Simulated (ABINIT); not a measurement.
# Match the bands to the compounds

MgS, CaS and BaS in one structure type (Fm3̄m), each calculated in ABINIT with the LDA functional. They differ in one element alone, Mg, Ca and Ba, which stand in one column of the periodic table. Each panel has its zero at its own valence-band top.

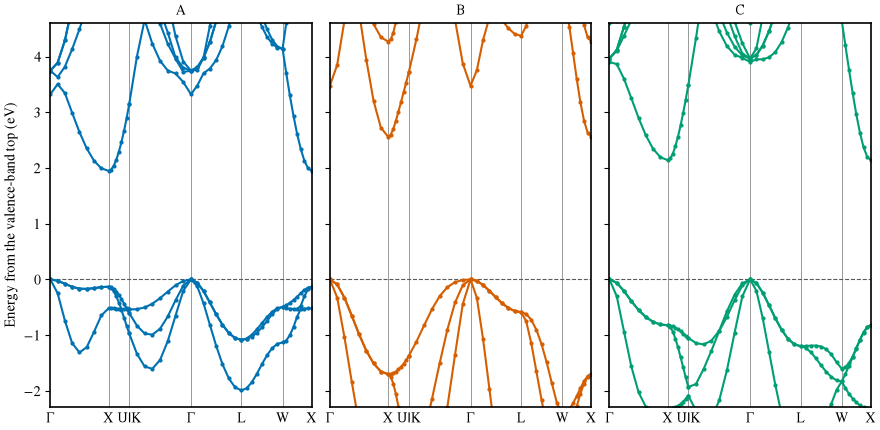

**Which panel shows which compound? The gap falls down the column in these runs.**

A is BaS, B is MgS and C is CaS.

```
compound  a (Å)  gap on the path (eV)      kind  valence top  conduction bottom
     MgS   5.20                  2.56  indirect            Γ                  X
     CaS   5.69                  2.14  indirect            Γ                  X
     BaS   6.39                  1.95  indirect            Γ                  X
```

All three gaps are indirect on this path. Spin–orbit coupling is left out, which matters most for the heaviest of them.

Wall times in the study that this comes from, which may hold more runs than are used here (ABINIT, LDA, 2 atoms), on shared hosts:

| run | formula | k-mesh | cutoff | hardware | wall time |
| --- | --- | --- | --- | --- | --- |
| SCF | MgS | 6×6×6 | 38 Ha | 4 MPI ranks of Arm Neoverse V2 | 5.5 s |
| bands | MgS | – | 38 Ha | 4 MPI ranks of Arm Neoverse V2 | 7.8 s |
| SCF | CaS | 6×6×6 | 30 Ha | 4 MPI ranks of Intel Xeon Platinum 8488C (Sapphire Rapids) | 5.4 s |
| bands | CaS | – | 30 Ha | 4 MPI ranks of Intel Xeon Platinum 8488C (Sapphire Rapids) | 10 s |
| SCF | BaS | 6×6×6 | 21 Ha | 1 thread of Arm Neoverse V2 | 10 s |
| bands | BaS | – | 21 Ha | 1 thread of Arm Neoverse V2 | 16 s |

Each time is that of one step. Some steps read the files of earlier runs, which need not all be listed here.
